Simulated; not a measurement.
**BeMgH₂ (triplet): correlated methods under varied settings at distance Mg2–H4 = 3.239 Å**

What do other methods and options give for BeMgH₂ (triplet) at this geometry, and how long do they take?

Program: an electronic-structure code, Gaussian basis. Level of theory: the settings change from run to run. These are calculated values, not measurements.

20 further runs of the same task are left out: 13 that didn't finish, 7 set aside as unsound or not needed.

### 1 The system

The geometry derives from a PBE0/def2-TZVP stationary point (not a proven minimum). One bond is set to the value named and the two fragments are kept rigid.

4 atoms, charge 0, spin multiplicity 3.

Atoms are counted from 1 here; the program's logs count them from 0.

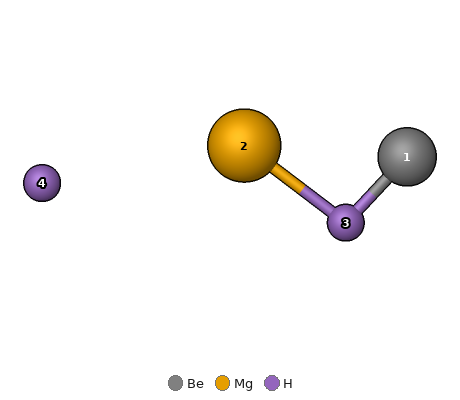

The structure; beryllium grey, magnesium amber, hydrogen purple; atoms are numbered from 1 in the order of the file.

### 2 CCSD(T) on ROHF/def2-mTZVP

Contents of in.yaml:

```yaml
crystal:
  periodic: [false, false, false]
  atoms:
    - {symbol: Be, position_ang: [0.000000, -0.075413, 1.956306]}
    - {symbol: Mg, position_ang: [0.000000, -0.048166, -0.614771]}
    - {symbol: H, position_ang: [0.000000, 1.037673, 1.073866]}
    - {symbol: H, position_ang: [0.000000, 0.798053, -3.741276]}
basis:
  gaussian: {orbitals: def2-mTZVP}
magnetization: {spin_polarized: false, initial_magnetization: 2}
correlation: {method: ccsd_t, electrons: all, diis_vectors: 1}
scf: {lower_state_search: light}
```

The run is started by

```
dft run in.yaml --threads 1 --pin off --events-out ev --progress --plain --max-ram 2393MiB
```

The log of the run, cut to the lines that bear on the results:

```text
Functional definition: HF
  name "HF"
  cite "Fock, Z. Phys. 61, 126 (1930) doi:10.1007/BF01340294"
  parent pbe
[...]
366 factors; integrals over basis functions are off by at most 2.4e-4 eV
[...]
mean field -5856.42461354 eV, -215.2196349205 hartree, gradient 8.7e-7 eV, S^2 2.000000; 9 other end points of the search recorded, 0 dependent functions left out
[...]
determinant -5856.42461354 eV, -215.2196349205 hartree, with singles and doubles -5860.51984600 eV, -215.3701319377 hartree
determinant -5855.50233676 eV, -215.1857418741 hartree, with singles and doubles -5860.43132521 eV, -215.3668788586 hartree
determinant -5855.50061111 eV, -215.1856784573 hartree, with singles and doubles -5860.46281908 eV, -215.3680362369 hartree
determinant -5854.14148087 eV, -215.1357313423 hartree, with singles and doubles -5859.13748349 eV, -215.3193310521 hartree
determinant -5853.98531031 eV, -215.1299921803 hartree, with singles and doubles -5858.36315561 eV, -215.2908750273 hartree
determinant -5856.42461354 eV, -215.2196349205 hartree, with singles and doubles -5860.53628398 eV, -215.3707360221 hartree
determinant -5855.50233676 eV, -215.1857418741 hartree, with singles and doubles -5860.48826408 eV, -215.3689713232 hartree
determinant -5855.50061111 eV, -215.1856784573 hartree, with singles and doubles -5860.49780130 eV, -215.3693218095 hartree
reference -5856.42461354 eV, -215.2196349205 hartree; 10, 8 occupied and 21, 23 virtual orbitals, 366 factors
second order -3.39991918 eV of doubles, -0.02641639 eV of singles
cycle   1  -4.11166885 eV  change    1.6e-6 eV  update   4.3e-6
perturbative correction -0.07649453 eV, -0.0028111221 hartree
Total energy: -5860.61277692 eV, -215.3735470860 hartree
```

It took 3.3 s on 1 thread of Arm Neoverse V2, shared host.

From the report: correlation -4.1882 eV; T1 0.046; largest double amplitude 0.10.

### 3 CCSD on UHF/def2-mTZVP

in.yaml, as its differences from that of step 2:

```diff
@@ -9,4 +9,3 @@
   gaussian: {orbitals: def2-mTZVP}
-magnetization: {spin_polarized: false, initial_magnetization: 2}
-correlation: {method: ccsd_t, electrons: all, diis_vectors: 1}
-scf: {lower_state_search: light}
+magnetization: {spin_polarized: true, initial_magnetization: 2}
+correlation: {method: ccsd, electrons: all}
```

Launched as before.

The log of the run, cut to the lines that bear on the results:

```text
Functional definition: HF
  name "HF"
  cite "Fock, Z. Phys. 61, 126 (1930) doi:10.1007/BF01340294"
  parent pbe
[...]
366 factors; integrals over basis functions are off by at most 2.4e-4 eV
[...]
mean field -5856.72342797 eV, -215.2306161483 hartree, gradient 2.0e-6 eV, S^2 2.447033; 13 other end points of the search recorded, 0 dependent functions left out
determinant -5856.72342797 eV, -215.2306161483 hartree, with singles and doubles -5860.52751061 eV, -215.3704136067 hartree
determinant -5856.11505241 eV, -215.2082587586 hartree, with singles and doubles -5859.60058971 eV, -215.3363498921 hartree
determinant -5855.77359822 eV, -215.1957105486 hartree, with singles and doubles -5859.38401359 eV, -215.3283908662 hartree
determinant -5855.65746810 eV, -215.1914428456 hartree, with singles and doubles -5859.97254054 eV, -215.3500188327 hartree
determinant -5855.55376840 eV, -215.1876319518 hartree, with singles and doubles -5858.95955079 eV, -215.3127921462 hartree
determinant -5855.45598238 eV, -215.1840383817 hartree, with singles and doubles -5860.20068828 eV, -215.3584031078 hartree
reference -5856.72342797 eV, -215.2306161483 hartree; 10, 8 occupied and 21, 23 virtual orbitals, 366 factors
second order -3.16382797 eV of doubles, -0.00000000 eV of singles
cycle   1  -3.80355128 eV  change    5.3e-4 eV  update   5.4e-3
[...]
cycle  14  -3.81724457 eV  change    3.9e-6 eV  update   1.4e-5
Total energy: -5860.54067255 eV, -215.3708972990 hartree
```

Run time: 2.4 s. Hardware: 1 thread of Arm Neoverse V2, shared host.

From the report: ⟨S²⟩ of the determinant 2.447 (pure triplet: 2.00); correlation -3.8172 eV; T1 0.040; largest double amplitude 0.08.

### 4 HF/6-31G

in.yaml, as its differences from that of step 3:

```diff
@@ -8,4 +8,6 @@
 basis:
-  gaussian: {orbitals: def2-mTZVP}
-magnetization: {spin_polarized: true, initial_magnetization: 2}
-correlation: {method: ccsd, electrons: all}
+  gaussian: {orbitals: 6-31G}
+magnetization: {spin_polarized: false, initial_magnetization: 2}
+hamiltonian: {xc: hf}
+scf: {lower_state_search: off}
+output: {orbitals: {seedname: orbitals}}
```

Same command.

The log of the run:

```text
Functional definition: HF
  name "HF"
  cite "Fock, Z. Phys. 61, 126 (1930) doi:10.1007/BF01340294"
  parent pbe
  exchange = exact_x
  correlation = 0
these checks for a lower state are left out or cut short: stability, starts, cluster_reference, orbital_swaps, neighbouring_geometries, increment
321 factors; integrals over basis functions are off by at most 2.3e-4 eV
mean field evaluation 1: about -5852.9724 eV, gradient 9.9e0 eV
mean field evaluation 2: about -5852.9844 eV, gradient 9.9e0 eV
mean field evaluation 4: about -5855.1065 eV, gradient 2.7e0 eV
mean field evaluation 8: about -5855.9749 eV, gradient 7.7e-1 eV
mean field evaluation 16: about -5855.9883 eV, gradient 4.7e-6 eV
mean field -5855.98830211 eV, -215.2036007712 hartree, gradient 4.7e-6 eV, S^2 2.000000; 0 other end points of the search recorded, 0 dependent functions left out
reference -5855.98830211 eV, -215.2036007712 hartree; 10, 8 occupied and 16, 18 virtual orbitals, 321 factors
Total energy: -5855.98830211 eV, -215.2036007712 hartree
Checks for a lower state left out: stability, starts, cluster_reference, orbital_swaps, neighbouring_geometries, increment
```

Wall time 0.12 s (1 thread of Arm Neoverse V2, shared host).

### 5 MP2 on UHF/6-31G*

in.yaml, as its differences from that of step 4:

```diff
@@ -8,6 +8,4 @@
 basis:
-  gaussian: {orbitals: 6-31G}
-magnetization: {spin_polarized: false, initial_magnetization: 2}
-hamiltonian: {xc: hf}
-scf: {lower_state_search: off}
-output: {orbitals: {seedname: orbitals}}
+  gaussian: {orbitals: "6-31G*"}
+magnetization: {spin_polarized: true, initial_magnetization: 2}
+correlation: {method: mp2, electrons: valence}
```

Same command.

The log of the run, cut to the lines that bear on the results:

```text
Functional definition: HF
  name "HF"
  cite "Fock, Z. Phys. 61, 126 (1930) doi:10.1007/BF01340294"
  parent pbe
[...]
340 factors; integrals over basis functions are off by at most 7.7e-4 eV
[...]
mean field -5856.65724754 eV, -215.2281840621 hartree, gradient 3.4e-6 eV, S^2 2.548577; 7 other end points of the search recorded, 0 dependent functions left out
1 core orbitals not correlated: weight in the atoms' cores, before any rotation towards them, 1.000 or more for the frozen orbitals, at most 0.000 for the correlated occupied ones
reference -5856.65724754 eV, -215.2281840621 hartree; 9, 7 occupied and 28, 30 virtual orbitals, 340 factors
second order -1.32488840 eV of doubles, -0.00000000 eV of singles
Total energy: -5857.98213593 eV, -215.2768728127 hartree
```

It took 0.45 s on 1 thread of Arm Neoverse V2, shared host.

From the report: ⟨S²⟩ of the determinant 2.549 (pure triplet: 2.00). The determinant is far from a pure spin state, so its energy mixes those of several spin states (harmless only where they are near-degenerate, as at dissociation).

### 6 MP2 on UHF/6-31G

in.yaml, as its differences from that of step 5:

```diff
@@ -8,4 +8,6 @@
 basis:
-  gaussian: {orbitals: "6-31G*"}
+  gaussian: {orbitals: 6-31G}
 magnetization: {spin_polarized: true, initial_magnetization: 2}
-correlation: {method: mp2, electrons: valence}
+correlation: {method: mp2, electrons: outside_noble_gas}
+accuracy: high
+output: {forces: true}
```

The command is unchanged.

The log of the run, cut to the lines that bear on the results:

```text
Functional definition: HF
  name "HF"
  cite "Fock, Z. Phys. 61, 126 (1930) doi:10.1007/BF01340294"
  parent pbe
[...]
593 factors; integrals over basis functions are off by at most 3.4e-9 eV
[...]
mean field -5856.36904096 eV, -215.2175926659 hartree, gradient 1.8e-8 eV, S^2 2.508495; 8 other end points of the search recorded, 0 dependent functions left out
6 core orbitals not correlated: weight in the atoms' cores, before any rotation towards them, 1.000 or more for the frozen orbitals, at most 0.000 for the correlated occupied ones
reference -5856.36904096 eV, -215.2175926659 hartree; 4, 2 occupied and 16, 18 virtual orbitals, 593 factors
second order -0.79155378 eV of doubles, -0.00000000 eV of singles
[...]
Total energy: -5857.16059474 eV, -215.2466817306 hartree
Atom 0 at     0.000000    -0.075413     1.956306 Å, force     0.000000     0.334623     0.194135 eV/Å
Atom 1 at     0.000000    -0.048166    -0.614771 Å, force     0.000000    -0.299860    -1.320442 eV/Å
Atom 2 at     0.000000     1.037673     1.073866 Å, force    -0.000000     0.037986     0.851866 eV/Å
Atom 3 at     0.000000     0.798053    -3.741276 Å, force    -0.000000    -0.072749     0.274441 eV/Å
Dipole moment:    -0.000000     0.135211     0.117845 e Å
```

Wall time 0.63 s (1 thread of Arm Neoverse V2, shared host).

From the report: ⟨S²⟩ of the determinant 2.508 (pure triplet: 2.00). The determinant is far from a pure spin state, so its energy mixes those of several spin states (harmless only where they are near-degenerate, as at dissociation).

### 7 NEVPT2(4,3)/6-31G

in.yaml, as its differences from that of step 6:

```diff
@@ -9,5 +9,4 @@
   gaussian: {orbitals: 6-31G}
-magnetization: {spin_polarized: true, initial_magnetization: 2}
-correlation: {method: mp2, electrons: outside_noble_gas}
+magnetization: {spin_polarized: false, initial_magnetization: 2}
+correlation: {method: sc_nevpt2, electrons: all, active_space: {window: {electrons: 4, orbitals: 3}}}
 accuracy: high
-output: {forces: true}
```

Launched as before.

The log of the run, cut to the lines that bear on the results:

```text
Functional definition: HF
  name "HF"
  cite "Fock, Z. Phys. 61, 126 (1930) doi:10.1007/BF01340294"
  parent pbe
[...]
593 factors; integrals over basis functions are off by at most 3.4e-9 eV
[...]
mean field -5855.98837544 eV, -215.2036034658 hartree, gradient 1.8e-8 eV, S^2 2.000000; 6 other end points of the search recorded, 0 dependent functions left out
reference -5855.98837544 eV, -215.2036034658 hartree; 10, 8 occupied and 16, 18 virtual orbitals, 593 factors
state -5855.98837544 eV, -215.2036034658 hartree
state -5855.98837544 eV, -215.2036034658 hartree; corrected -5857.08620866 eV, -215.2439480927 hartree
state -5855.15118663 eV, -215.1728373445 hartree
state -5855.15118663 eV, -215.1728373445 hartree; corrected -5856.35522041 eV, -215.2170847701 hartree
state -5855.98837544 eV, -215.2036034658 hartree; corrected -5857.08620866 eV, -215.2439480927 hartree
WARN: 1 active orbitals are nearly empty or full. The corrections depend on them more than the energy does, and are more stable in an active space without them
Total energy: -5857.08620866 eV, -215.2439480927 hartree
```

Wall time 0.63 s (1 thread of Arm Neoverse V2, shared host).

From the report: 9 determinants; active occupations 2.00, 1.00, 1.00. The report marks this result as in doubt.

### 8 CASSCF(2,10)/cc-pVDZ

in.yaml, as its differences from that of step 7:

```diff
@@ -8,5 +8,5 @@
 basis:
-  gaussian: {orbitals: 6-31G}
+  gaussian: {orbitals: cc-pVDZ, point_charges: [{charge: 1.00, position_ang: [3.574, -0.933, 0.136]}]}
 magnetization: {spin_polarized: false, initial_magnetization: 2}
-correlation: {method: sc_nevpt2, electrons: all, active_space: {window: {electrons: 4, orbitals: 3}}}
-accuracy: high
+correlation: {active_space: {window: {electrons: 2, orbitals: 10}}}
+output: {forces: true}
```

Launched as before.

The log of the run, cut to the lines that bear on the results:

```text
Functional definition: HF
  name "HF"
  cite "Fock, Z. Phys. 61, 126 (1930) doi:10.1007/BF01340294"
  parent pbe
[...]
379 factors; integrals over basis functions are off by at most 1.2e-3 eV
[...]
mean field -5857.28050028 eV, -215.2510881779 hartree, gradient 2.2e-6 eV, S^2 2.000000; 5 other end points of the search recorded, 0 dependent functions left out
reference -5857.28050028 eV, -215.2510881779 hartree; 10, 8 occupied and 32, 34 virtual orbitals, 379 factors
state -5857.28240151 eV, -215.2511580468 hartree
[...]
Total energy: -5857.28240151 eV, -215.2511580468 hartree
Atom 0 at     0.000000    -0.075413     1.956306 Å, force     0.108992     0.611864     0.215127 eV/Å
Atom 1 at     0.000000    -0.048166    -0.614771 Å, force     1.017791    -0.462265    -0.861374 eV/Å
Atom 2 at     0.000000     1.037673     1.073866 Å, force    -0.458511    -0.184331     0.952132 eV/Å
Atom 3 at     0.000000     0.798053    -3.741276 Å, force    -0.017162     0.017730    -0.045894 eV/Å
Dipole moment:    -1.149946     0.619093     0.136417 e Å
```

It took 14 s on 1 thread of Arm Neoverse V2, shared host.

From the report: 100 determinants; active occupations 1.00, 1.00, 0.00, 0.00, 0.00, 0.00, 0.00, 0.00, 0.00, 0.00.

### 9 CCSD/6-31G

Contents of in.yaml:

```yaml
crystal:
  periodic: [false, false, false]
  atoms:
    - {symbol: Be, position_ang: [0.000000, -0.075413, 1.956306]}
    - {symbol: Mg, position_ang: [0.000000, -0.048166, -0.614771]}
    - {symbol: H, position_ang: [0.000000, 1.037673, 1.073866]}
    - {symbol: H, position_ang: [0.000000, 0.798053, -3.741276]}
basis:
  gaussian: {orbitals: 6-31G}
magnetization: {spin_polarized: true, initial_magnetization: 2}
hamiltonian: {xc: {name: PBE}}
correlation: {method: ccsd, electrons: outside_noble_gas}
output: {forces: true}
```

Same command.

The log of the run, cut to the lines that bear on the results:

```text
Functional definition: PBE
  name "PBE"
  cite "Perdew, Burke & Ernzerhof, Phys. Rev. Lett. 77, 3865 (1996) doi:10.1103/PhysRevLett.77.3865"
  parent pbe
[...]
321 factors; integrals over basis functions are off by at most 2.3e-4 eV
[...]
mean field -5867.84972761 eV, -215.6395001183 hartree, gradient 2.3e-6 eV, S^2 2.115910; 4 other end points of the search recorded, 0 dependent functions left out
6 core orbitals not correlated: weight in the atoms' cores, before any rotation towards them, 1.000 or more for the frozen orbitals, at most 0.000 for the correlated occupied ones
reference -5855.68639719 eV, -215.1925059700 hartree; 4, 2 occupied and 16, 18 virtual orbitals, 321 factors
second order -1.15427224 eV of doubles, -0.27098095 eV of singles
cycle   1  -1.75715952 eV  change   -3.3e-1 eV  update   7.9e-2
[...]
cycle  24  -2.02524826 eV  change    1.9e-7 eV  update   4.4e-7
[...]
Total energy: -5857.71164545 eV, -215.2669324707 hartree
Atom 0 at     0.000000    -0.075413     1.956306 Å, force     0.000000     0.303257     0.214832 eV/Å
Atom 1 at     0.000000    -0.048166    -0.614771 Å, force     0.000000    -0.403319    -1.444189 eV/Å
Atom 2 at     0.000000     1.037673     1.073866 Å, force    -0.000000     0.166505     0.977147 eV/Å
Atom 3 at     0.000000     0.798053    -3.741276 Å, force    -0.000000    -0.066443     0.252210 eV/Å
Dipole moment:    -0.000000     0.144511     0.178364 e Å
```

Wall time 3.9 s (1 thread of Arm Neoverse V2, shared host).

From the report: ⟨S²⟩ of the determinant 2.116 (pure triplet: 2.00); correlation -2.0252 eV; T1 0.052; largest double amplitude 0.11. The orbitals are Kohn-Sham ones, so correlation energy and T1 don't compare with those on Hartree-Fock orbitals.

(Part 1 of 2 ends here.)
